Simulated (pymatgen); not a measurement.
# HBr: X-ray and neutron lines compared

HBr in the orthorhombic space group Cmc2₁, a = 6.120 Å, b = 5.440 Å and c = 5.614 Å. The two patterns below are simulations from the same structure, for Cu Kα radiation (1.5418 Å) and neutrons of 1 Å (without magnetic scattering). The axis d doesn’t depend on the wavelength, so lines of the same planes stand at the same place.

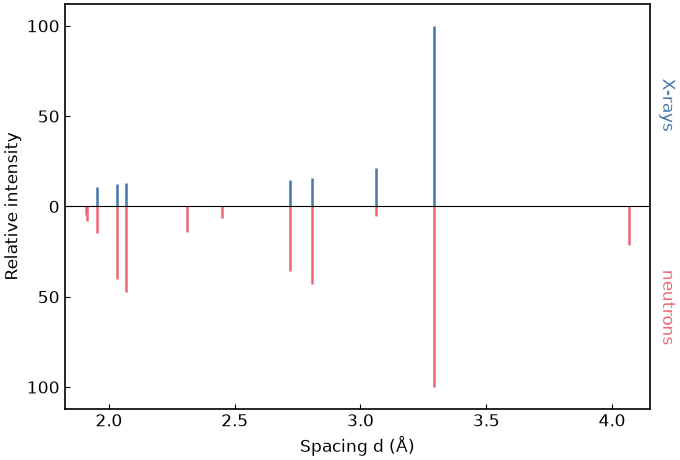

(111), at d = 3.293 Å, is the strongest line with both in the range shown. (202) goes from 13 % with X-rays to 47 % with neutrons. X-rays scatter from electrons, so Br with 35 of them outweighs H with 1, and the atoms' scattering falls off towards small d. Neutrons scatter from nuclei, without such a fall-off, and with scattering lengths that have nothing to do with the number of electrons: 6.8 fm for Br and −3.7 fm for H. The negative sign of H means a phase opposite to that of the other nuclei. Both patterns are scaled to their strongest line in the range shown; lines under about 0.5 % are missing.

What the underlying runs cost (pymatgen, HBr), all on 1 thread of Arm Neoverse V2, shared host:

| run | wall time |
| --- | --- |
| X-ray powder pattern | 1.3 s |
| neutron powder pattern | 1.2 s |
